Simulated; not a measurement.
# C4H6F4: single points with varied inputs

How do the results and run time of C4H6F4 respond when the settings are drawn wide?

Computed with an electronic-structure code, Gaussian basis. Level: the settings change from run to run.

**1. The relaxed structure**

The geometry comes from an earlier relaxation with PBE0-D4 in a triple-zeta def2 set; it is a stationary point, not always the lowest conformer.

14 atoms, charge 0, spin multiplicity 1.

Atoms are counted from 1 here; the program's logs count them from 0.

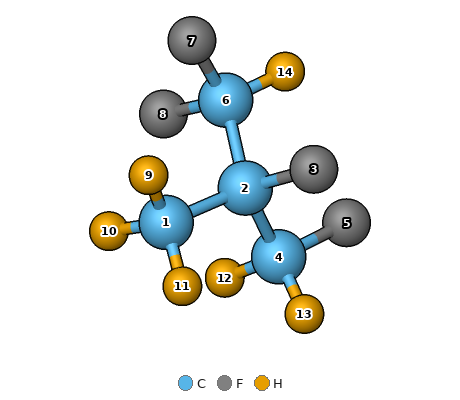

The structure; carbon blue, fluorine grey, hydrogen amber; atoms are numbered from 1 in the order of the file.

**2. PBE-QIDH/def2-mTZVP**

in.yaml reads:

```yaml
crystal:
  periodic: [false, false, false]
  atoms:
    - {symbol: C, position_ang: [-1.026199, 0.556143, -0.881041]}
    - {symbol: C, position_ang: [0.264947, 0.123582, -0.229395]}
    - {symbol: F, position_ang: [1.325732, 0.455006, -1.060707]}
    - {symbol: C, position_ang: [0.470447, 0.827778, 1.093181]}
    - {symbol: F, position_ang: [1.596172, 0.356608, 1.731609]}
    - {symbol: C, position_ang: [0.348839, -1.391074, -0.053226]}
    - {symbol: F, position_ang: [0.101237, -2.011912, -1.226797]}
    - {symbol: F, position_ang: [-0.600202, -1.789987, 0.831409]}
    - {symbol: H, position_ang: [-1.091119, 0.131389, -1.881860]}
    - {symbol: H, position_ang: [-1.883875, 0.215268, -0.299810]}
    - {symbol: H, position_ang: [-1.058513, 1.644088, -0.958499]}
    - {symbol: H, position_ang: [-0.390869, 0.664568, 1.745349]}
    - {symbol: H, position_ang: [0.601746, 1.897250, 0.908435]}
    - {symbol: H, position_ang: [1.328758, -1.707708, 0.310250]}
basis:
  gaussian: {orbitals: def2-mTZVP}
hamiltonian: {xc: {name: PBE-QIDH}}
output: {forces: true}
```

Launch:

```console
> dft run in.yaml --threads 2 --pin off --events-out ev --progress --plain --max-ram 32768MiB --backend cpu
```

What it wrote:

```text
Functional definition: PBE-QIDH
  name "PBE-QIDH"
  cite "Brémond, Sancho-García, Pérez-Jiménez & Adamo, J. Chem. Phys. 141, 031101 (2014) doi:10.1063/1.4890314"
  cite "Perdew, Burke & Ernzerhof, Phys. Rev. Lett. 77, 3865 (1996) doi:10.1103/PhysRevLett.77.3865"
  parameter a = 3^(-1/3)
  parameter c = 1/3
  exchange = (1 - a)*pbe_x + a*exact_x
  correlation = (1 - c)*pbe_c + c*(mp2_os + mp2_ss)
1507 factors; integrals over basis functions are off by at most 1.1e-3 eV
mean field evaluation 1: about -15081.2798 eV, gradient 4.4e1 eV
mean field evaluation 2: about -15081.4486 eV, gradient 4.4e1 eV
mean field evaluation 4: about -15085.0333 eV, gradient 4.6e0 eV
mean field evaluation 8: about -15085.0744 eV, gradient 2.5e-1 eV
mean field evaluation 16: about -15085.0746 eV, gradient 1.7e-4 eV
mean field -15085.07460554 eV, -554.3662667230 hartree, gradient 3.2e-6 eV, S^2 0.000000; 0 other end points of the search recorded, 0 dependent functions left out
8 core orbitals not correlated: weight in the atoms' cores, before any rotation towards them, 1.000 or more for the frozen orbitals, at most 0.000 for the correlated occupied ones
reference -15085.07461592 eV, -554.3662671043 hartree; 25, 25 occupied and 137, 137 virtual orbitals, 1507 factors
second order -40.19629286 eV of doubles, -0.00000000 eV of singles
the calculation of the forces begins
Total energy: -15098.47338021 eV, -554.8586626098 hartree
Atom 0 at    -1.026199     0.556143    -0.881041 Å, force    -0.014553    -0.007311    -0.011608 eV/Å
Atom 1 at     0.264947     0.123582    -0.229395 Å, force    -0.071138    -0.071657     0.059841 eV/Å
Atom 2 at     1.325732     0.455006    -1.060707 Å, force    -0.058854    -0.019881     0.041428 eV/Å
Atom 3 at     0.470447     0.827778     1.093181 Å, force    -0.176596     0.118026    -0.050337 eV/Å
Atom 4 at     1.596172     0.356608     1.731609 Å, force    -0.016434    -0.011562    -0.018182 eV/Å
Atom 5 at     0.348839    -1.391074    -0.053226 Å, force     0.241654     0.083682     0.070529 eV/Å
Atom 6 at     0.101237    -2.011912    -1.226797 Å, force    -0.011175     0.038321     0.048582 eV/Å
Atom 7 at    -0.600202    -1.789987     0.831409 Å, force     0.030330     0.044330    -0.049425 eV/Å
Atom 8 at    -1.091119     0.131389    -1.881860 Å, force     0.013970     0.074117     0.158872 eV/Å
Atom 9 at    -1.883875     0.215268    -0.299810 Å, force     0.136097     0.046049    -0.086453 eV/Å
Atom 10 at    -1.058513     1.644088    -0.958499 Å, force     0.009523    -0.171376     0.007728 eV/Å
Atom 11 at    -0.390869     0.664568     1.745349 Å, force     0.171549     0.027120    -0.125707 eV/Å
Atom 12 at     0.601746     1.897250     0.908435 Å, force    -0.018398    -0.213807     0.041414 eV/Å
Atom 13 at     1.328758    -1.707708     0.310250 Å, force    -0.235974     0.063949    -0.086682 eV/Å
Dipole moment:    -0.358323     0.354200     0.089840 e Å
```

It took 15 s on 2 threads of AMD EPYC 7R13, shared host; peak memory 0.65 GiB.

Largest force 0.265 eV/Å, dipole 2.46 D.

**3. PBE/def2-TZVP**

Set apart from the defaults: multiplicity 3, D3(BJ) dispersion.

in.yaml, as its differences from that of step 2:

```diff
@@ -18,4 +18,5 @@
 basis:
-  gaussian: {orbitals: def2-mTZVP}
-hamiltonian: {xc: {name: PBE-QIDH}}
+  gaussian: {orbitals: def2-TZVP}
+magnetization: {spin_polarized: true, initial_magnetization: 2}
+hamiltonian: {xc: {name: PBE}, dispersion: d3bj}
 output: {forces: true}
```

Launch:

```console
> dft run in.yaml --threads 2 --pin off --events-out ev --progress --plain --max-ram 32768MiB --backend cuda --devices 0, --max-vram 18GiB
```

What it wrote:

```text
Functional definition: PBE
  name "PBE"
  cite "Perdew, Burke & Ernzerhof, Phys. Rev. Lett. 77, 3865 (1996) doi:10.1103/PhysRevLett.77.3865"
  parent pbe
  parameter kappa = 0.804
  parameter beta = 0.06672455060314922
  exchange = pbe_x(kappa = kappa, mu = beta*pi^2/3)
  correlation = pbe_c(beta = beta)
1608 factors; their error is unknown
mean field evaluation 1: about -15082.7191 eV, gradient 5.3e1 eV
mean field evaluation 2: about -15049.4791 eV, gradient 9.2e1 eV
mean field evaluation 4: about -15090.6210 eV, gradient 3.4e1 eV
mean field evaluation 8: about -15095.9264 eV, gradient 3.3e0 eV
mean field evaluation 16: about -15095.9455 eV, gradient 4.1e-1 eV
mean field evaluation 32: about -15095.9460 eV, gradient 1.5e-4 eV
mean field evaluation 64: about -15095.5873 eV, gradient 6.6e0 eV
mean field evaluation 96: about -15095.1551 eV, gradient 3.8e0 eV
mean field -15095.94600867 eV, -554.7657834189 hartree, gradient 6.7e-6 eV, S^2 2.001715; 10 other end points of the search recorded, 0 dependent functions left out
the calculation of the forces begins
reference -15095.94605166 eV, -554.7657849988 hartree; 34, 32 occupied and 250, 252 virtual orbitals, 1608 factors
Total energy: -15096.23453125 eV, -554.7763864281 hartree
Atom 0 at    -1.026199     0.556143    -0.881041 Å, force     0.356625    -0.984709     0.403803 eV/Å
Atom 1 at     0.264947     0.123582    -0.229395 Å, force    -4.166322     0.337368     1.980276 eV/Å
Atom 2 at     1.325732     0.455006    -1.060707 Å, force     3.936331     1.450233    -3.171717 eV/Å
Atom 3 at     0.470447     0.827778     1.093181 Å, force     0.121278    -1.432263     0.602045 eV/Å
Atom 4 at     1.596172     0.356608     1.731609 Å, force     0.311984     0.037656     0.283788 eV/Å
Atom 5 at     0.348839    -1.391074    -0.053226 Å, force     2.255279     0.542210    -1.405921 eV/Å
Atom 6 at     0.101237    -2.011912    -1.226797 Å, force    -0.679880    -0.717405    -0.630008 eV/Å
Atom 7 at    -0.600202    -1.789987     0.831409 Å, force    -2.324456    -1.465291     1.740927 eV/Å
Atom 8 at    -1.091119     0.131389    -1.881860 Å, force    -0.133266     0.005520    -0.365229 eV/Å
Atom 9 at    -1.883875     0.215268    -0.299810 Å, force    -0.378674     0.078265     0.076491 eV/Å
Atom 10 at    -1.058513     1.644088    -0.958499 Å, force     0.061282     0.848036    -0.148374 eV/Å
Atom 11 at    -0.390869     0.664568     1.745349 Å, force    -0.282319    -0.004334     0.220082 eV/Å
Atom 12 at     0.601746     1.897250     0.908435 Å, force     0.230250     1.295886    -0.329193 eV/Å
Atom 13 at     1.328758    -1.707708     0.310250 Å, force     0.691888     0.008831     0.743030 eV/Å
Dipole moment:    -0.252308     0.070325     0.053594 e Å
```

Wall time 18 s (1 × H100 (card shared with other runs) with 2 threads of AMD EPYC 7R13, shared host); peak host memory 0.97 GiB.

Largest force 5.259 eV/Å, dipole 1.28 D, ⟨S²⟩ 2.002.

**4. BLYP/def2-mTZVP**

Set apart from the defaults: multiplicity 3, coordinates scaled by 0.96, density fitting with def2-universal-jkfit, a grid of angular degree 47, D3(BJ) with three-body dispersion.

in.yaml reads:

```yaml
crystal:
  periodic: [false, false, false]
  atoms:
    - {symbol: C, position_ang: [-0.985151, 0.533897, -0.845800]}
    - {symbol: C, position_ang: [0.254349, 0.118639, -0.220219]}
    - {symbol: F, position_ang: [1.272702, 0.436806, -1.018278]}
    - {symbol: C, position_ang: [0.451629, 0.794667, 1.049454]}
    - {symbol: F, position_ang: [1.532325, 0.342343, 1.662345]}
    - {symbol: C, position_ang: [0.334885, -1.335431, -0.051097]}
    - {symbol: F, position_ang: [0.097187, -1.931435, -1.177725]}
    - {symbol: F, position_ang: [-0.576194, -1.718388, 0.798153]}
    - {symbol: H, position_ang: [-1.047474, 0.126134, -1.806585]}
    - {symbol: H, position_ang: [-1.808520, 0.206657, -0.287817]}
    - {symbol: H, position_ang: [-1.016172, 1.578324, -0.920159]}
    - {symbol: H, position_ang: [-0.375234, 0.637985, 1.675535]}
    - {symbol: H, position_ang: [0.577676, 1.821360, 0.872098]}
    - {symbol: H, position_ang: [1.275607, -1.639400, 0.297840]}
basis:
  gaussian: {orbitals: def2-mTZVP, fitting: {mean_field: def2-universal-jkfit}, final_grid: {core_spheres: 20, valence_spheres: 16, degree: 47}}
magnetization: {spin_polarized: true, initial_magnetization: 2}
hamiltonian: {xc: {name: BLYP}, dispersion: d3bjatm}
output: {forces: true}
```

Launch:

```console
> dft run in.yaml --threads 2 --pin off --events-out ev --progress --plain --max-ram 32768MiB --backend cpu
```

What it wrote:

```text
Functional definition: BLYP
  name "BLYP"
  cite "Becke, Phys. Rev. A 38, 3098 (1988) doi:10.1103/PhysRevA.38.3098"
  cite "Lee, Yang & Parr, Phys. Rev. B 37, 785 (1988) doi:10.1103/PhysRevB.37.785"
  parameter beta = 0.0042
  parameter a = 0.04918
  parameter b = 0.132
  parameter c = 0.2533
  parameter d = 0.349
  exchange = b88_x(beta = beta)
  correlation = lyp_c(a = a, b = b, c = c, d = d)
716 factors; integrals over basis functions are off by at most 1.6e0 eV
mean field evaluation 1: about -15089.9926 eV, gradient 6.0e1 eV
mean field evaluation 2: about -15052.9816 eV, gradient 1.0e2 eV
mean field evaluation 4: about -15100.9478 eV, gradient 3.3e1 eV
mean field evaluation 8: about -15106.3841 eV, gradient 2.3e0 eV
mean field evaluation 16: about -15106.4141 eV, gradient 2.3e-2 eV
mean field evaluation 32: about -15106.4141 eV, gradient 1.1e-5 eV
mean field evaluation 64: about -15106.3654 eV, gradient 1.3e0 eV
mean field evaluation 96: about -15105.7372 eV, gradient 2.2e0 eV
mean field -15106.41413668 eV, -555.1504800278 hartree, gradient 1.1e-5 eV, S^2 2.001124; 10 other end points of the search recorded, 0 dependent functions left out
the calculation of the forces begins
reference -15106.41451028 eV, -555.1504937574 hartree; 34, 32 occupied and 136, 138 virtual orbitals, 716 factors
Total energy: -15107.02962423 eV, -555.1730987779 hartree
Atom 0 at    -0.985151     0.533897    -0.845800 Å, force    -0.527473    -1.050749     0.323815 eV/Å
Atom 1 at     0.254349     0.118639    -0.220219 Å, force    -2.657813     1.931808    -0.163233 eV/Å
Atom 2 at     1.272702     0.436806    -1.018278 Å, force     3.846551     1.235113    -3.074060 eV/Å
Atom 3 at     0.451629     0.794667     1.049454 Å, force    -1.261858    -1.125895     1.769534 eV/Å
Atom 4 at     1.532325     0.342343     1.662345 Å, force     2.992996    -0.776392     1.735026 eV/Å
Atom 5 at     0.334885    -1.335431    -0.051097 Å, force     1.528391    -1.036413    -0.309699 eV/Å
Atom 6 at     0.097187    -1.931435    -1.177725 Å, force    -0.670430    -1.864228    -3.535361 eV/Å
Atom 7 at    -0.576194    -1.718388     0.798153 Å, force    -3.158052    -1.760102     3.342640 eV/Å
Atom 8 at    -1.047474     0.126134    -1.806585 Å, force    -0.304150    -0.491568    -1.823893 eV/Å
Atom 9 at    -1.808520     0.206657    -0.287817 Å, force    -1.457672    -0.372823     0.784199 eV/Å
Atom 10 at    -1.016172     1.578324    -0.920159 Å, force     0.023350     2.852166    -0.381109 eV/Å
Atom 11 at    -0.375234     0.637985     1.675535 Å, force    -1.519023    -0.117743     0.828266 eV/Å
Atom 12 at     0.577676     1.821360     0.872098 Å, force     0.566514     3.184844    -0.865301 eV/Å
Atom 13 at     1.275607    -1.639400     0.297840 Å, force     2.598670    -0.608018     1.369178 eV/Å
Dipole moment:    -0.224317    -0.146064    -0.086306 e Å
```

Run time: 25 s. Hardware: 2 threads of AMD EPYC 7R13, shared host; peak memory 0.57 GiB.

Largest force 5.077 eV/Å, dipole 1.35 D, ⟨S²⟩ 2.001.

**5. SVWN5/def2-TZVP**

Options: the search for lower states set to full.

in.yaml reads:

```yaml
crystal:
  periodic: [false, false, false]
  atoms:
    - {symbol: C, position_ang: [-1.026199, 0.556143, -0.881041]}
    - {symbol: C, position_ang: [0.264947, 0.123582, -0.229395]}
    - {symbol: F, position_ang: [1.325732, 0.455006, -1.060707]}
    - {symbol: C, position_ang: [0.470447, 0.827778, 1.093181]}
    - {symbol: F, position_ang: [1.596172, 0.356608, 1.731609]}
    - {symbol: C, position_ang: [0.348839, -1.391074, -0.053226]}
    - {symbol: F, position_ang: [0.101237, -2.011912, -1.226797]}
    - {symbol: F, position_ang: [-0.600202, -1.789987, 0.831409]}
    - {symbol: H, position_ang: [-1.091119, 0.131389, -1.881860]}
    - {symbol: H, position_ang: [-1.883875, 0.215268, -0.299810]}
    - {symbol: H, position_ang: [-1.058513, 1.644088, -0.958499]}
    - {symbol: H, position_ang: [-0.390869, 0.664568, 1.745349]}
    - {symbol: H, position_ang: [0.601746, 1.897250, 0.908435]}
    - {symbol: H, position_ang: [1.328758, -1.707708, 0.310250]}
basis:
  gaussian: {orbitals: def2-TZVP}
hamiltonian: {xc: {name: SVWN5}}
scf: {lower_state_search: full}
output: {forces: true}
```

Launch:

```console
> dft run in.yaml --threads 2 --pin off --events-out ev --progress --plain --max-ram 32768MiB --backend cuda --devices 0, --max-vram 18GiB
```

What it wrote:

```text
Functional definition: SVWN5
  name "SVWN5"
  cite "Dirac, Proc. Camb. Phil. Soc. 26, 376 (1930) doi:10.1017/S0305004100016108"
  cite "Slater, Phys. Rev. 81, 385 (1951) doi:10.1103/PhysRev.81.385"
  cite "Vosko, Wilk & Nusair, Can. J. Phys. 58, 1200 (1980) doi:10.1139/p80-159"
  exchange = slater_x
  correlation = vwn5_c
1608 factors; their error is unknown
mean field evaluation 1: about -15001.3651 eV, gradient 7.2e1 eV
mean field evaluation 2: about -14990.7643 eV, gradient 9.4e1 eV
mean field evaluation 4: about -15012.1852 eV, gradient 9.4e0 eV
mean field evaluation 8: about -15012.3121 eV, gradient 1.7e-1 eV
mean field evaluation 16: about -15012.2607 eV, gradient 1.1e-2 eV
mean field -15012.26074057 eV, -551.6904065402 hartree, gradient 1.8e-5 eV, S^2 0.000000; 0 other end points of the search recorded, 0 dependent functions left out
the calculation of the forces begins
reference -15012.26077290 eV, -551.6904077281 hartree; 33, 33 occupied and 251, 251 virtual orbitals, 1608 factors
Total energy: -15012.26077290 eV, -551.6904077281 hartree
Atom 0 at    -1.026199     0.556143    -0.881041 Å, force     0.544031    -0.201016     0.328731 eV/Å
Atom 1 at     0.264947     0.123582    -0.229395 Å, force    -0.162476     0.071042     0.060416 eV/Å
Atom 2 at     1.325732     0.455006    -1.060707 Å, force    -0.060422    -0.057973     0.071421 eV/Å
Atom 3 at     0.470447     0.827778     1.093181 Å, force     0.284270    -0.506066    -0.329338 eV/Å
Atom 4 at     1.596172     0.356608     1.731609 Å, force    -0.061484    -0.026230    -0.096841 eV/Å
Atom 5 at     0.348839    -1.391074    -0.053226 Å, force    -0.397771     0.291994    -0.148913 eV/Å
Atom 6 at     0.101237    -2.011912    -1.226797 Å, force    -0.017351     0.106291     0.018720 eV/Å
Atom 7 at    -0.600202    -1.789987     0.831409 Å, force    -0.004599     0.090912    -0.024236 eV/Å
Atom 8 at    -1.091119     0.131389    -1.881860 Å, force     0.009985    -0.164828    -0.304135 eV/Å
Atom 9 at    -1.883875     0.215268    -0.299810 Å, force    -0.252910    -0.126366     0.185276 eV/Å
Atom 10 at    -1.058513     1.644088    -0.958499 Å, force     0.010627     0.314388    -0.008474 eV/Å
Atom 11 at    -0.390869     0.664568     1.745349 Å, force    -0.334493    -0.081159     0.201499 eV/Å
Atom 12 at     0.601746     1.897250     0.908435 Å, force     0.029825     0.369514    -0.111230 eV/Å
Atom 13 at     1.328758    -1.707708     0.310250 Å, force     0.412769    -0.080501     0.157104 eV/Å
Dipole moment:    -0.326668     0.317901     0.074410 e Å
```

It took 10 s on 1 × H100 (card shared with other runs) with 2 threads of AMD EPYC 7R13, shared host; peak host memory 0.82 GiB.

Largest force 0.667 eV/Å, dipole 2.22 D.

**6. B3LYP5/6-31G***

Set apart from the defaults: coordinates scaled by 1.12.

in.yaml reads:

```yaml
crystal:
  periodic: [false, false, false]
  atoms:
    - {symbol: C, position_ang: [-1.149343, 0.622880, -0.986766]}
    - {symbol: C, position_ang: [0.296741, 0.138412, -0.256922]}
    - {symbol: F, position_ang: [1.484819, 0.509607, -1.187991]}
    - {symbol: C, position_ang: [0.526900, 0.927111, 1.224363]}
    - {symbol: F, position_ang: [1.787712, 0.399401, 1.939402]}
    - {symbol: C, position_ang: [0.390700, -1.558003, -0.059613]}
    - {symbol: F, position_ang: [0.113385, -2.253341, -1.374013]}
    - {symbol: F, position_ang: [-0.672226, -2.004786, 0.931178]}
    - {symbol: H, position_ang: [-1.222053, 0.147156, -2.107683]}
    - {symbol: H, position_ang: [-2.109939, 0.241100, -0.335787]}
    - {symbol: H, position_ang: [-1.185534, 1.841379, -1.073519]}
    - {symbol: H, position_ang: [-0.437773, 0.744316, 1.954791]}
    - {symbol: H, position_ang: [0.673955, 2.124920, 1.017447]}
    - {symbol: H, position_ang: [1.488209, -1.912633, 0.347480]}
basis:
  gaussian: {orbitals: "6-31G*"}
hamiltonian: {xc: {name: B3LYP5}}
```

Launch:

```console
> dft run in.yaml --threads 2 --pin off --events-out ev --progress --plain --max-ram 32768MiB --backend cpu
```

What it wrote:

```text
Functional definition: B3LYP5
  name "B3LYP5"
  cite "Stephens, Devlin, Chabalowski & Frisch, J. Phys. Chem. 98, 11623 (1994) doi:10.1021/j100096a001"
  cite "Becke, Phys. Rev. A 38, 3098 (1988) doi:10.1103/PhysRevA.38.3098"
  cite "Lee, Yang & Parr, Phys. Rev. B 37, 785 (1988) doi:10.1103/PhysRevB.37.785"
  cite "Vosko, Wilk & Nusair, Can. J. Phys. 58, 1200 (1980) doi:10.1139/p80-159"
  parameter a0 = 0.2
  parameter ax = 0.72
  parameter ac = 0.81
  exchange = (1 - a0 - ax)*slater_x + ax*b88_x + a0*exact_x
  correlation = (1 - ac)*vwn5_c + ac*lyp_c
1436 factors; their error is unknown
mean field evaluation 1: about -15097.5362 eV, gradient 5.2e1 eV
mean field evaluation 2: about -15089.4789 eV, gradient 8.8e1 eV
mean field evaluation 4: about -15102.1880 eV, gradient 3.2e0 eV
mean field evaluation 8: about -15102.2075 eV, gradient 1.2e-1 eV
mean field evaluation 16: about -15102.1393 eV, gradient 5.1e-4 eV
mean field -15102.13926739 eV, -554.9933814791 hartree, gradient 2.6e-5 eV, S^2 0.000000; 0 other end points of the search recorded, 0 dependent functions left out
reference -15102.13945283 eV, -554.9933882938 hartree; 33, 33 occupied and 99, 99 virtual orbitals, 1436 factors
Total energy: -15102.13945283 eV, -554.9933882938 hartree
```

It took 2.5 s on 2 threads of AMD EPYC 7R13, shared host; peak memory 0.57 GiB.

(Continued in part 2 of 2.)
